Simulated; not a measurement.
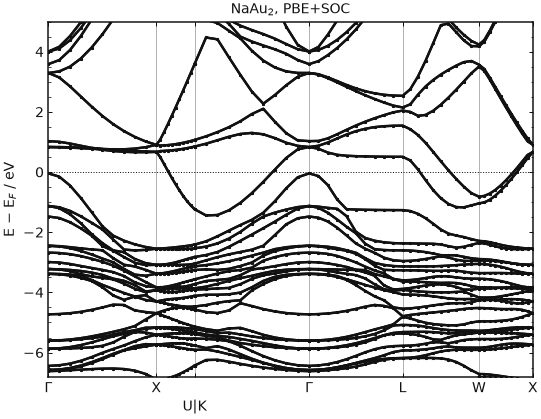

Band structure. Energies are counted from the Fermi level.

What lattice type does the k path imply?

Answer. A face-centred cubic lattice: the path Γ–X–U|K–Γ–L–W–X runs through the special points of its Brillouin zone.

The input:

```
crystal:
  lattice:
    - [0.0, 3.8950001675, 3.8950001675]
    - [3.8950001675, 0.0, 3.8950001675]
    - [3.8950001675, 3.8950001675, 0.0]
  atoms:
    - { symbol: Na, position: [0.5, 0.5, 0.5] }
    - { symbol: Na, position: [0.75, 0.75, 0.75] }
    - { symbol: Au, position: [0.125, 0.125, 0.125] }
    - { symbol: Au, position: [0.625, 0.125, 0.125] }
    - { symbol: Au, position: [0.125, 0.125, 0.625] }
    - { symbol: Au, position: [0.125, 0.625, 0.125] }
basis:
  ecutwfc: 420
  ecutrho_ratio: 4
kpoints:
  mp_grid: { grid: [6, 6, 6] }
  band_path:
    path:
      - [[0.0, 0.0, 0.0], [0.5, 0.0, 0.5], [0.625, 0.25, 0.625]]
      - [[0.375, 0.375, 0.75], [0.0, 0.0, 0.0], [0.5, 0.5, 0.5], [0.5, 0.25, 0.75], [0.5, 0.0, 0.5]]
    npoints: 10
hamiltonian:
  xc: pbe
scf:
  occupations: { method: gaussian, width: 0.05 }
output:
  forces: true
  stress: true
  eigenvalues: true
  populations: true
  eigenstates:
    nscf_kmesh: { grid: [8, 8, 8] }
    de_dk: true
    e_range: [-2.5, 2.5]
  write_density: true
  write_potential: true
  elf: true
  volumetric_format: npy
magnetization:
  noncollinear: true
  spin_orbit: true
```

Run as:
```bash
dft run input.yaml --threads 8 --pin off --max-ram 15360MiB --backend cpu --events-out ev --progress --plain --runs-dir out
```

Is there a gap at the Fermi level?

Answer. A metal: 4 spinor bands cross the Fermi level along this path (the two partners of a degenerate pair count as two).

Which levels at X lie nearest to the Fermi level?

Answer. At X the nearest levels lie 2.55 eV below and 0.67 eV above the Fermi level.

The PBE single point with spin-orbit coupling behind this (6 atoms in its input) took 84 s (wall time) on 8 threads of Arm Neoverse N1, with a peak memory of 2.1 GiB. The host was shared, so the time is rough. The program was a development build.
